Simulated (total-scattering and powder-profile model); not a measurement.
# A simulated diffractometer scan of EuZn₂As₂

EuZn₂As₂ (space group P3̄m1, No. 164), a = 4.207 Å and c = 7.088 Å (computed by DFT). The scan is simulated, not measured: kinematic lines for Cu Kα₁ and Kα₂ radiation, an instrument's peak width, crystallites of 60 nm, a background and counting noise; each point is the mean of nine steps.

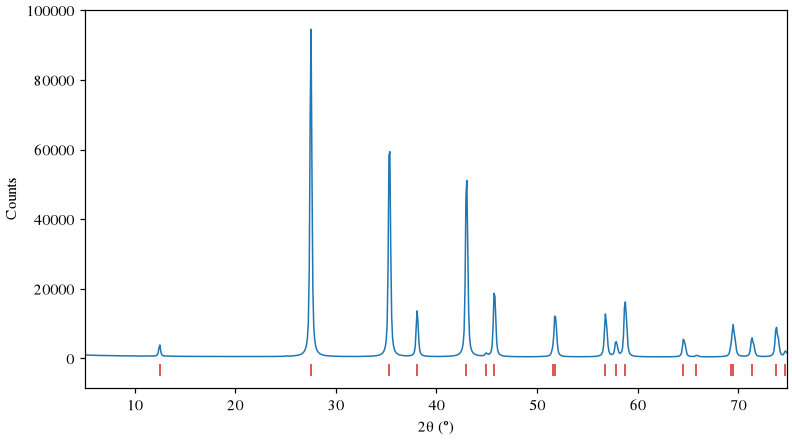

The ticks mark the lines that reach 0.4 % of the strongest. Of the 15 that reach 3 % of the strongest, 14 form maxima of their own and one merges with a neighbour. The highest peak, at 27.52°, is (011) with d = 3.240 Å. Kα₂ sets a second peak of half the height beside each line, 0.21° higher for (122) at 73.8°, where a line is 0.22° wide.
